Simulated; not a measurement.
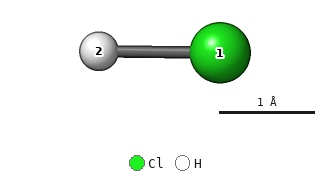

Fig. 1: The input geometry (ball-and-stick view, seen on its broad side; atoms are numbered from 1 in the order of the input).

**Geometry relaxation of HCl**

System: HCl.
Method: RKS PBE0-D4/def2-TZVP.

Figures and captions count atoms from 1; the log counts them from 0 in places.

## Input file
```yaml
crystal:
  periodic: [false, false, false]
  atoms:
    - {symbol: Cl, position_ang: [1.575577, 1.295940, -1.433159]}
    - {symbol: H, position_ang: [1.746818, 1.210451, -0.166339]}
basis:
  gaussian: {orbitals: def2-TZVP}
hamiltonian: {xc: pbe0, dispersion: d4}
relax: {f_tol: 0.005, max_steps: 200}
```

Hardware: 8 threads of Arm Neoverse V1, 23 GiB of memory available, shared host.

Launch command:
```bash
dft run in.yaml --threads 8 --pin off --events-out ev --progress --plain --max-ram 19148MiB
```

## Output
```
Functional definition: PBE0
  name "PBE0"
  cite "Adamo & Barone, J. Chem. Phys. 110, 6158 (1999) doi:10.1063/1.478522"
  cite "Perdew, Burke & Ernzerhof, Phys. Rev. Lett. 77, 3865 (1996) doi:10.1103/PhysRevLett.77.3865"
  parent pbe
  parameter a = 0.25
  parameter kappa = 0.804
  parameter beta = 0.06672455060314922
  exchange = (1 - a)*pbe_x(kappa = kappa, mu = beta*pi^2/3) + a*exact_x
  correlation = pbe_c(beta = beta)
312 factors; their error is unknown
mean field evaluation 1: about -12535.0600 eV, gradient 9.4e0 eV
mean field evaluation 2: about -12535.1415 eV, gradient 8.7e0 eV
mean field evaluation 4: about -12535.2778 eV, gradient 2.2e-1 eV
mean field evaluation 8: about -12535.3164 eV, gradient 5.6e-4 eV
mean field -12535.31636926 eV, -460.6643798276 hartree, gradient 4.2e-5 eV, S^2 0.000000; 0 other end points of the search recorded, 0 dependent functions left out
the calculation of the forces begins
reference -12535.31638461 eV, -460.6643803919 hartree; 9, 9 occupied and 34, 34 virtual orbitals, 312 factors
relax step   1: F+E_penalty+E_count = -12535.32094901 eV  Δ(F+E_penalty+E_count) = +0.000e0 eV  max|allowed force component| = 7.403e-2 eV/Å  Δτ_max = 0.0000 Å  (21 SCF iters, accepted)
these checks for a lower state are left out or cut short: starts, cluster_reference, orbital_swaps, neighbouring_geometries, increment
312 factors; their error is unknown
mean field evaluation 16: about -12535.3164 eV, gradient 8.7e-5 eV
mean field -12535.31644324 eV, -460.6643825463 hartree, gradient 8.7e-5 eV, S^2 0.000000; 0 other end points of the search recorded, 0 dependent functions left out
the calculation of the forces begins
reference -12535.31645859 eV, -460.6643831104 hartree; 9, 9 occupied and 34, 34 virtual orbitals, 312 factors
relax step   2: F+E_penalty+E_count = -12535.32102189 eV  Δ(F+E_penalty+E_count) = -7.289e-5 eV  max|allowed force component| = 3.016e-2 eV/Å  Δτ_max = 0.0007 Å  (17 SCF iters, accepted)
these checks for a lower state are left out or cut short: starts, cluster_reference, orbital_swaps, neighbouring_geometries, increment
312 factors; their error is unknown
mean field -12535.31645841 eV, -460.6643831039 hartree, gradient 6.0e-5 eV, S^2 0.000000; 0 other end points of the search recorded, 0 dependent functions left out
the calculation of the forces begins
reference -12535.31647375 eV, -460.6643836678 hartree; 9, 9 occupied and 34, 34 virtual orbitals, 312 factors
relax step   3: F+E_penalty+E_count = -12535.32103631 eV  Δ(F+E_penalty+E_count) = -1.442e-5 eV  max|allowed force component| = 1.192e-4 eV/Å  Δτ_max = 0.0005 Å  (16 SCF iters, accepted)
312 factors; their error is unknown
mean field evaluation 32: about -12535.3165 eV, gradient 5.6e-4 eV
```

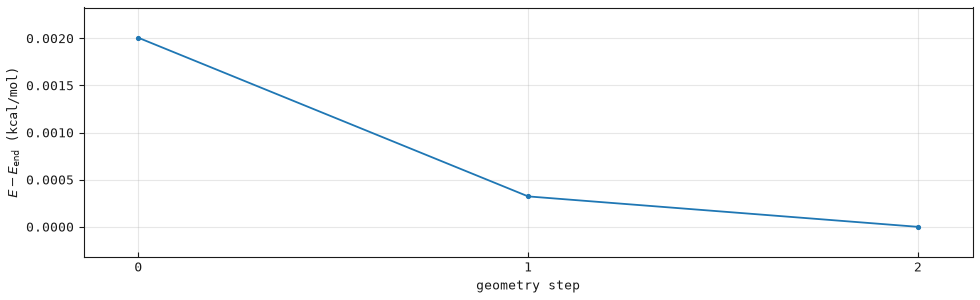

Fig. 2: Progress of the relaxation, step by step (the first geometry is step 0 here and step 1 in the log). After 2 geometry steps the energy has fallen by next to nothing (0.0 kcal/mol). Largest force component: 0.074 eV/Å at the start, 0.00012 eV/Å at the end. No atom moves by more than 0.005 Å after the best rigid fit.

```
mean field -12535.31645841 eV, -460.6643831039 hartree, gradient 6.0e-5 eV, S^2 0.000000; 1 other end points of the search recorded, 0 dependent functions left out
the calculation of the forces begins
reference -12535.31647375 eV, -460.6643836678 hartree; 9, 9 occupied and 34, 34 virtual orbitals, 312 factors
Total energy: -12535.32105166 eV, -460.6645519027 hartree
Atom 0 at     1.575733     1.295862    -1.432006 Å, force    -0.000016     0.000008    -0.000119 eV/Å
Atom 1 at     1.746662     1.210529    -0.167492 Å, force     0.000016    -0.000008     0.000119 eV/Å
Dipole moment:     0.035100    -0.017523     0.259667 e Å
```

## Trajectory as extended XYZ (Å, eV, eV/Å), 3 frames, from step=1 to step=3
```
2
Properties=species:S:1:pos:R:3:forces:R:3 step=1 energy=-12535.32095
Cl    1.5756    1.2959   -1.4332    0.0100  -0.0050   0.0740
H     1.7468    1.2105   -0.1663   -0.0100   0.0050  -0.0740
2
Properties=species:S:1:pos:R:3:forces:R:3 step=2 energy=-12535.32102
Cl    1.5757    1.2959   -1.4325    0.0041  -0.0020   0.0302
H     1.7467    1.2105   -0.1670   -0.0041   0.0020  -0.0302
2
Properties=species:S:1:pos:R:3:forces:R:3 step=3 energy=-12535.32104
Cl    1.5757    1.2959   -1.4320    0.0000   0.0000  -0.0001
H     1.7467    1.2105   -0.1675    0.0000   0.0000   0.0001
```

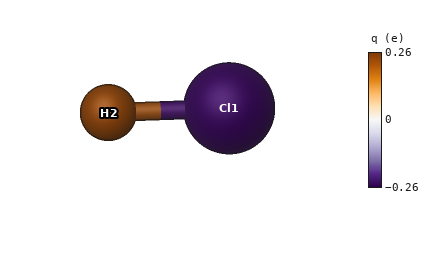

Fig. 3: Mulliken charges, as the colour of each atom (ball-and-stick view, seen at an oblique angle; atoms are numbered from 1 in the order of the input). By element: Cl −0.25 and H +0.25 e.

## Results in brief

```tsv
quantity	value
outcome	converged
total energy	−12535.3211 eV
mean-field energy	−12535.3165 eV
dispersion energy	−0.0046 eV
SCF solution under orbital rotations	stable
largest force (length of the vector) at the end	under 0.001 eV/Å
dipole moment	1.26 D
peak memory	0.53 GiB
```

The PBE0-D4/def2-TZVP relaxation behind this (2 atoms in its input) took 0.4 s of wall time on 8 threads of Arm Neoverse V1. The machine was shared, and the program was a development build.
